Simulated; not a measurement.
# 1T-TaS₂ monolayer stretched by 3 %: X-ray emission and the states behind it

1T-TaS₂ monolayer stretched by 3 %, a = 3.451 Å in the plane. A PBEsol calculation by the program (a plane-wave cutoff of 420 eV and 12 × 12 × 1 k-points). Each emission line was made from the density of states around the emitting atom, broadened by 0.2 eV (Gaussian, full width), by the core hole's lifetime and by 0.03 eV more for each eV of depth, for the lifetime of the hole that is left in the band, without transition matrix elements; energies count from the Fermi level, not from the core level.

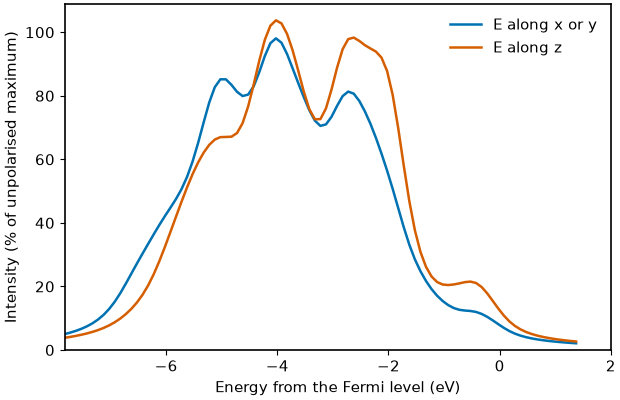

Peaks of over 60 % of a curve's maximum lie at −5.0, −4.0 and −2.7 eV with E along x or y; −4.0 and −2.6 eV with E along z. The S K-beta line shows p states of S, and light polarised along an axis picks the p orbitals that point along it. The difference between the curves is the anisotropy of these orbitals in the crystal.

The run has no spin–orbit coupling, which matters for Ta. The real material distorts into a charge-density wave below some temperature, which this small cell can't hold.

Cost of the run (SCF, states at listed k-points and DOS, PBEsol, spin-polarised, TaS2, 3 atoms, k-mesh 12×12×1, cutoff 420 eV): 7.8 s of wall time on 4 threads of Arm Neoverse V1, shared host.
